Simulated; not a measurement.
## Run report: BeB2, single-point calculation

BeB2 (Cmmm, 3 atoms in the cell), computed with DFT LDA+D3(BJ), scalar-relativistic, plane waves, PAW, no spin polarisation.

The structure derives from a Materials Project entry. Figures and captions count atoms from 1; the log counts them from 0 in places.

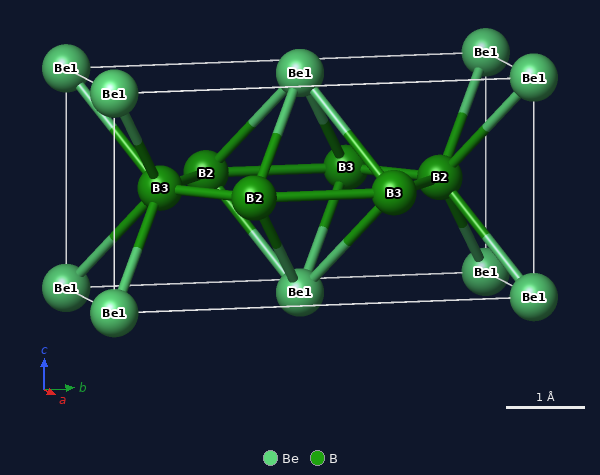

**Figure 1.** The structure as given in the input (ball-and-stick view of the cell 2 times as large as that of the calculation, set on its symmetry axes, seen slightly off an axis; atoms are numbered from 1 in the order of the input).

**Summary**

| quantity | value |
| --- | --- |
| outcome | converged |
| space group (tolerance 0.01 Å) | Cmmm (65) |
| electrons treated | 8 |
| free energy | −386.8740 eV |
| Fermi energy | 10.979 eV |
| gap on the k-point mesh | none (metallic) |
| pressure | 20.28 GPa |
| largest force (length of the vector) | 4.723 eV/Å |
| hardware | 1 thread of Arm Neoverse N1, 98 GiB of memory available, shared host |
| wall time | 16 s |
| peak memory | 0.38 GiB |

Notes on the run: the dispersion correction has no parameters fitted for this combination and takes those fitted for PBE.

**The input**
```yaml
crystal:
  lattice:
    - [2.3902601233, 0.0, 0.0]
    - [-1.1951300616, 2.8167437141, 0.0]
    - [0.0, 0.0, 2.8752388299]
  atoms:
    - { symbol: Be, position: [0.0, 0.0, 0.0] }
    - { symbol: B, position: [0.3333333333, 0.6666666667, 0.5] }
    - { symbol: B, position: [0.6666666667, 0.3333333333, 0.5] }
basis:
  ecutwfc: 520.0
kpoints:
  mp_grid: { grid: [15, 15, 14] }
hamiltonian:
  xc: lda
  pseudopotentials: { kind: paw }
  dispersion: d3bj
scf:
  occupations: { method: gaussian, width: 0.15 }
output:
  forces: true
  stress: true
  eigenvalues: true
  write_density: true
  write_potential: true
  elf: true
  volumetric_format: npy
```

Run as:
```bash
dft run input.yaml --threads 1 --pin off --max-ram 2048MiB --backend cpu --events-out ev --progress --plain --runs-dir out
```

**The program's output**
```
Warning: the engine holds no damping parameters fitted to this dispersion correction and functional, so the run takes those fitted to pbe (hamiltonian.dispersion, under Limitations)
Engine: dft, aarch64-unknown-linux-gnu
Pseudopotentials: kind: paw
Pseudopotential: Be, paw, valence charge 2, recommended cutoff 420 eV (normal), Be.paw
Pseudopotential: B, paw, valence charge 3, recommended cutoff 420 eV (normal), B.paw
Functional definition: SPW92
  exchange = slater_x
  correlation = pw_c
Crystal: 3 atoms, lattice volume = 19.358 Å³
Basis set: ecut = 520 eV, 529 PW (Γ)
Bands: 8, of which v1, the nominal top of the filled ones, is band 4 counted from 1 (3 counted from 0)
Symmetry: 8 space group operations
Space group: Cmmm (ITA 65), of the structure as read, at distance tolerance 2.7e-5 Å
k-points: 512 of 3150
Non-local potential: Be, projectors of the file, l = 0: 2, l = 1: 2, l = 2: 1
Non-local potential: B, projectors of the file, l = 0: 2, l = 1: 2, l = 2: 1
PAW form: soft (Blöchl's): semilocal exchange-correlation on the pseudo side does not see the compensation charge
PAW frozen core: Be, regenerated for the run's functional, and the local potential with it (the file was generated under x = pbe(κ = 0.804, μ = 0.2195149727645171), c = pbe(β = 0.06672455060314922))
PAW frozen core: B, regenerated for the run's functional, and the local potential with it (the file was generated under x = pbe(κ = 0.804, μ = 0.2195149727645171), c = pbe(β = 0.06672455060314922))
PAW one-centre angular grid: Be, 110 points (default); XC on 64 Gauss nodes
PAW one-centre angular grid: B, 110 points (default); XC on 64 Gauss nodes
Initial density: superposition of atomic densities (neutral atoms: chi_scale 0, normalization atom), corrected by the library's trained network
Initial wavefunctions: pseudopotential atomic-orbital guess
Functional: x = slater, c = lda
SCF iter   1: F=—  HF=-386.876471 eV  |F-HF|=—  |Δ(HF+E_count)|=         —  Δρ=5.77e-3  dr2=5.69e-3  ethr=1.77e-3  ⟨swp⟩=5.2  Hψ=30617  notcnv=0
preconditioner: auto → none  [metal: Δε(μ)=0.009 eV  Ē_g=13.016 eV  σ=0.150 eV  W_gap=0.04  n_scr=4 (ndim 8)  ℏωp=23.9 eV  f_vac=0.000  D(μ)=0.56/eV (n_scr^D=4)  sad-step TF]
SCF iter   2: F=—  HF=-386.874678 eV  |F-HF|=—  |Δ(HF+E_count)|=   1.79e-3  Δρ=3.22e-3  dr2=1.73e-3  ethr=7.11e-5  ⟨swp⟩=1.0  Hψ=8192  notcnv=0
SCF iter   3: F=—  HF=-386.873990 eV  |F-HF|=—  |Δ(HF+E_count)|=   6.88e-4  Δρ=1.73e-4  dr2=3.21e-6  ethr=2.16e-5  ⟨swp⟩=2.1  Hψ=5730  notcnv=0
SCF iter   4: F=—  HF=-386.873990 eV  |F-HF|=—  |Δ(HF+E_count)|=   3.43e-7  Δρ=4.52e-5  dr2=6.69e-7  ethr=4.02e-8  ⟨swp⟩=2.3  Hψ=6034  notcnv=0
iter 5 did not close the SCF: its close was put off for the readings that it lacked (scf_convergence_deferred on its scf_iter line)
SCF iter   5: F=-386.873989 eV  HF=-386.873989 eV  |F-HF|=2.23e-9  |Δ(HF+E_count)|=   2.44e-7  Δρ=6.67e-6  dr2=3.04e-9  ethr=8.36e-9  ⟨swp⟩=2.4  Hψ=5833  notcnv=0
SCF iter   6: F=-386.873989 eV  HF=-386.873989 eV  |F-HF|=4.64e-11  |Δ(HF+E_count)|=   1.85e-9  Δρ=5.99e-7  dr2=6.68e-11  ethr=3.80e-11  ⟨swp⟩=5.4  Hψ=20051  notcnv=0
the search or the solves at the SCF's close seem to have found levels that the self-consistency loop had missed (the run counts 2). By its estimate they hold under 1e-12 electrons; where the run keeps them, the occupations were computed again with them
SCF 1 converged in 6 iterations: F = -386.873989 eV  dr2 = 6.68e-11
  greatest PAW one-centre occupation: 0.568 electrons in one spin orbital (limit 2), on the B atom at site 2 (counted from 0), in its partial waves of l = 0
SCF converged after 6 iterations
Free energy (F): -386.873989 eV
Harris-Foulkes:  -386.873989 eV  (|F-HF|=4.64e-11)
Internal energy: -386.867558 eV  (E = F + TS)
E sigma→0 (E₀):  -386.870774 eV
Entropy (-TS):   -0.006432 eV (-2.144 meV/atom)
Fermi energy:    10.979448 eV
--- Per-component energies (eV) ---
  E_band       = 33.746357
  E_kinetic    = 127.862083
  E_local      = -43.042557  (includes V_loc(G=0)·N_el)
  E_nonlocal   = 30.350987
  E_hartree    = 13.721130
  E_xc         = -86.420953
  E_vxc        = -100.606418  (∫ρ·V_xc dr)
  E_paw        = -200.780810  (= ΣΔE_a)
  E_vpaw       = -8.259966  (= ΣTr[D̂ρ^β])
  E_aug_tail   = -0.000006  (compensation charges beyond the density's cutoff)
  E_ewald      = -227.809840
  E_disp       = -0.869548  (pairwise vdW)
  E_core_change = 0.121956  (= ΣΔE_core)
  E_smearing   = -0.006432  (= −TS)
  E_closure    = -0.000000  (closes the sum)
  Σ components = -386.873989   (vs F -386.873989, Δ=0.00e0)
--- Forces (eV/Å), atoms counted from 1 ---
  atom   1  Be     0.00000000     0.00000000     0.00000000
  atom   2  B      0.00000000     4.72291925     0.00000000
  atom   3  B     -0.00000000    -4.72291925     0.00000000
  max |Σ_I F_I| component: 8.88e-16 eV/Å
--- Stress (GPa, compression-positive) ---
       70.079875      -0.000000       0.000000
       -0.000000     -21.978284       0.000000
        0.000000       0.000000      12.735842
  P = ⅓ Tr σ = 20.2791 GPa (202.791 kbar)
--- Band table (eV; the first three rows and the last of 512) ---
  k-point 0: bands = ["-4.7170", "7.0197", "7.9832", "10.6782", "12.8846", "15.4382", "18.4776", "22.2138"]
  k-point 1: bands = ["-4.6538", "6.5798", "8.0169", "10.7545", "12.9078", "16.0339", "18.5610", "21.5983"]
  k-point 2: bands = ["-4.4660", "5.5349", "8.1062", "10.9827", "12.9736", "17.5468", "18.8106", "20.4027"]
  k-point 511: bands = ["1.2133", "4.7493", "4.8249", "6.8019", "10.3868", "14.0117", "16.0218", "19.2820"]
```

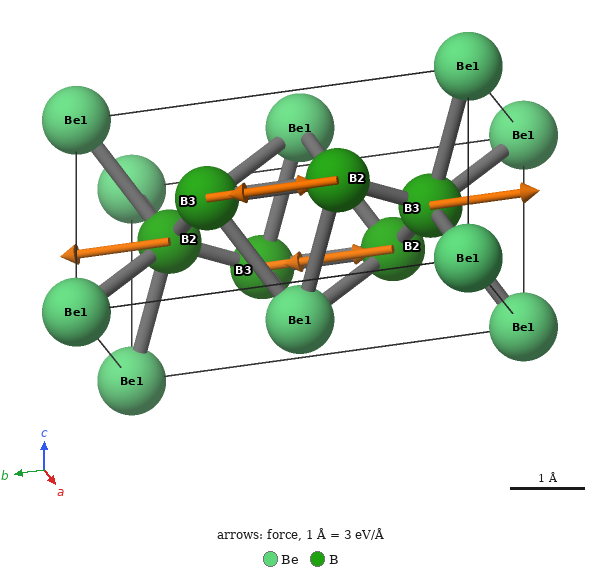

**Figure 2.** Forces on the atoms as orange arrows (ball-and-stick view of the cell 2 times as large as that of the calculation, set on its symmetry axes, seen at an oblique angle; atoms are numbered from 1 in the order of the input). The largest act on B2, B3 (4.72 eV/Å). The geometry is not a stationary point of this energy.

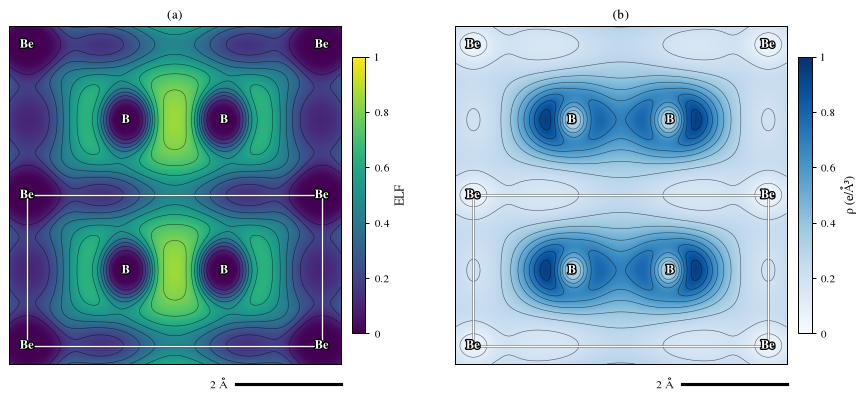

**Figure 3.** (a) electron localisation function; (b) valence charge density (pseudo) on the (100) plane of the conventional cell. Away from the nuclei the density in this plane falls to 0.16 e/Å³ at its lowest. The fields are those of the smooth PAW valence density.

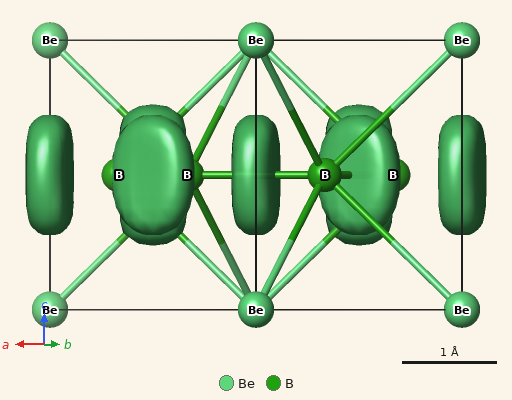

**Figure 4.** Isosurface of the ELF at 0.75 (green), seen along [110]. Only the valence region is drawn (cores and ρ < 0.01 e/Å³ removed). Sticks mark near contacts. The outline is the cell set on symmetry axes. Values along the shortest contacts: Be–B (2.09 Å): the ELF is about 0.60 at the midpoint.
